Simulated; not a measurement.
# Spin–orbit coupling in the absorption of GaN

GaN, hexagonal, space group P6₃mc (No. 186), a = 3.180 Å and c = 5.166 Å. Both runs use PBE on 12 × 12 × 6 k-points, from independent transitions between the bands; one adds spin–orbit coupling. The plot shows ε₂ for a field along the optic axis.

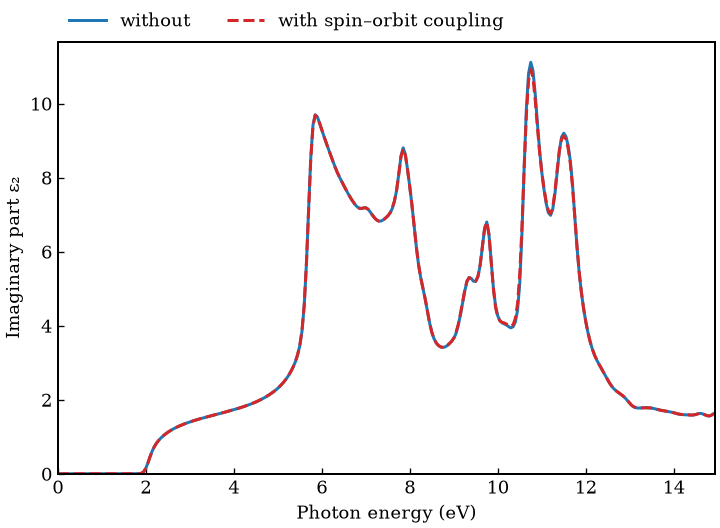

```
                     run  smallest vertical gap (eV)  ε∞, field along the optic axis
                 without                        1.96                            6.00
with spin–orbit coupling                        1.96                            6.00
```

The smallest vertical gap changes by less than 0.02 eV. In the range drawn the two curves lie at most 2 % of the tallest peak apart. Small bumps can be left over from the k-mesh. Excitons are missing, so measured absorption is stronger near its onset. Local fields are left out. PBE as a rule gives too small a gap.

Values given without a source come from calculations.

Run times and hardware (SCF and optical response, GaN, 4 atoms, k-mesh 8×8×5, cutoff 420 eV, dense mesh 12×12×6), all on 4 threads of Arm Neoverse V2, shared host:

| level | wall time |
| --- | --- |
| PBE | 35 s |
| PBE, spin-orbit | 4.3 min |
